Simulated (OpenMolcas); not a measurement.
**Multiconfigurational calculation, with input and output: V⁴⁺**

System: V⁴⁺, among 6 point charges of −1.5 e at 1.89 Å, trigonal prism (D3h), axial distortion 1.13, whose field is part of the energies.
Method: state-averaged SS-CASPT2, IPEA shift 0.25, imaginary shift 0.1 hartree, closed shells 3s 3p correlated, active space 1 electron in the shell 3d, basis ANO-RCC-VDZP, DKH2 scalar Hamiltonian, spin-orbit coupling by RASSI with atomic mean-field integrals (OpenMolcas).

## Input
```
&GATEWAY
Coord
1

V 0.0 0.0 0.0
Basis=ANO-RCC-VDZP
Group=NoSym
NoMove
AngMom=0.0 0.0 0.0
AMFI
XField
6 Angstrom 0
1.557281 0.000000 1.070970 -1.500000
-0.778640 1.348645 1.070970 -1.500000
-0.778640 -1.348645 1.070970 -1.500000
1.557281 0.000000 -1.070970 -1.500000
-0.778640 1.348645 -1.070970 -1.500000
-0.778640 -1.348645 -1.070970 -1.500000
&SEWARD
&RASSCF
FileOrb=start.orb
Symmetry=1
Spin=2
nActEl=1 0 0
Inactive=9
Ras2=5
CIRoot=5 5 1
SDav=5
CIMx=300
Iter=120 100
PrWF=0.3
OrbListing=Nothing
MaxOrb=0
>>> COPY $Project.JobIph JOB001
&RASSI
NrOfJobIphs=1 5
1 2 3 4 5
IphNames
JOB001
EJob
SpinOrbit
DIPRint=1.0
SOCoupling=1000.0
Subsets=2
Property=9
'ANGMOM' 1 'ANGMOM' 2 'ANGMOM' 3 'MLTPL  1' 1 'MLTPL  1' 2 'MLTPL  1' 3
'AMFI' 1 'AMFI' 2 'AMFI' 3
SOProperty=3
'ANGMOM' 1 'ANGMOM' 2 'ANGMOM' 3
>>> COPY JOB001 $Project.JobIph
&CASPT2
Multistate=5 1 2 3 4 5
NoMult
Frozen=5
IPEA=0.25
Imaginary=0.1
MaxIter=60
WThr=0.0 0.3 0.05
PrWF=0.5
NoMix
```

The file start.orb holds starting orbitals from an earlier step. A driver script formed the levels outside the program, from RASSI's spin-orbit matrix and the CASPT2 energies (for multi-state variants, the effective Hamiltonian), averaged over the components of each term or state. The log and the time are those of the CASPT2 step.

Hardware: 1 thread of Arm Neoverse V1, 112 GiB of memory available, shared host.

Run as:
```bash
OMP_NUM_THREADS=1 MOLCAS_MEM=1689 MOLCAS_PROJECT=a pymolcas a.inp > a.log  # once for each step of the input, in one work folder
```

## Log (extracts)
```
--- CASPT2 ---
Orbital specifications:
      -----------------------

      Symmetry species                           1
                                                 a
      Frozen orbitals                            5
      Inactive orbitals                          4
      Active orbitals                            5
      Secondary orbitals                        20
      Deleted orbitals                           0
      Number of basis functions                 34
Type of calculation                        SS-CASPT2
      Fock operator                              state-specific
      IPEA shift                                 0.25
      Real shift                                 0.00
      Imaginary shift                            0.10
      The input orbitals will be transformed to quasi-canonical
Reference energy:        -954.7762913236
      E2 (Non-variational):      -0.1937948226
      Shift correction:          -0.0000671501
      E2 (Variational):          -0.1938619727
      Total energy:            -954.9701532963
      Residual norm:              0.0000002422
      Reference weight:           0.96614
      Contributions to the CASPT2 correlation energy
      Active & Virtual Only:         -0.0000000000
      One Inactive Excited:          -0.0367510713
      Two Inactive Excited:          -0.1570437512
Reference energy:        -954.7679173072
      E2 (Non-variational):      -0.1936619990
      Shift correction:          -0.0000670023
      E2 (Variational):          -0.1937290013
      Total energy:            -954.9616463085
      Residual norm:              0.0000002994
      Reference weight:           0.96619
      Contributions to the CASPT2 correlation energy
      Active & Virtual Only:          0.0000000000
      One Inactive Excited:          -0.0366020256
      Two Inactive Excited:          -0.1570599734
::    CASPT2 Root  1     Total energy:   -954.97015330
::    CASPT2 Root  2     Total energy:   -954.96164631
::    CASPT2 Root  3     Total energy:   -954.96211787
::    CASPT2 Root  4     Total energy:   -954.95726817
::    CASPT2 Root  5     Total energy:   -954.95726796
```

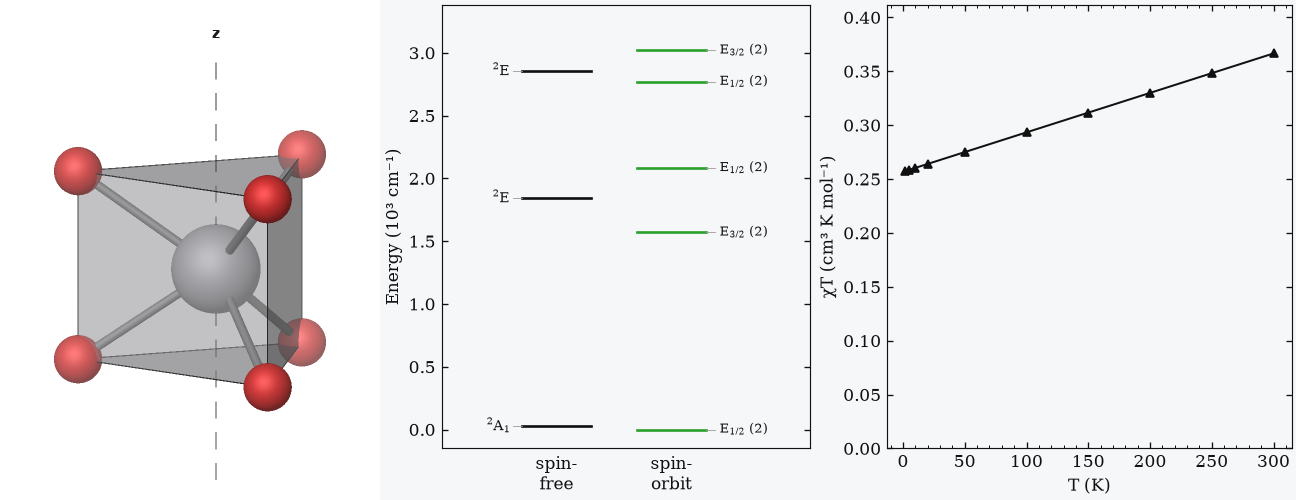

Fig. 1: V⁴⁺ (3d) among 6 point charges of −1.5 e at 1.89 Å, arranged as: trigonal prism (D3h), axial distortion 1.13, with its levels and susceptibility. Labels give the representation in O, Td, D4 or D3 as the site allows (double group for half-integer spin) where it could be assigned and, in brackets, the degeneracy; spin-free states, where drawn, share the zero of the spin-orbit levels. Powder susceptibility by Van Vleck's formula. The ground level is E₁/₂, a Kramers doublet, 100 % from states of spin multiplicity 2. Its principal g values are 1.46, 1.46 and 1.98. The next level lies at 1,570 cm⁻¹ (E₃/₂). The lowest spin-free state is ²A₁, from the free-ion D term; of the same spin there follow at 1,820 cm⁻¹ (²E) and 2,830 cm⁻¹ (²E) above it. χT is 0.257 cm³ K mol⁻¹ at 2 K and 0.367 at 300 K, an effective moment of 1.71 μB.

## Results in brief

| quantity | value |
| --- | --- |
| outcome | converged |
| energy of the lowest spin-free term | −954.97015 hartree |
| energy of the lowest spin-orbit level | −954.97029 hartree |
| CASPT2 correlation energy | −0.1939 hartree |
| largest spread among components of a term | 103.5 cm⁻¹ |
| lowest reference weight | 0.966 |
| wall time | 0.57 s |

## Remarks

The components of ²E, which symmetry makes degenerate, are split by 103 cm⁻¹ in CASPT2. This is an artefact; the levels of such states rest on averages and are uncertain by about as much. Caveats: point charges lack covalency, field too small at true ligand charges.
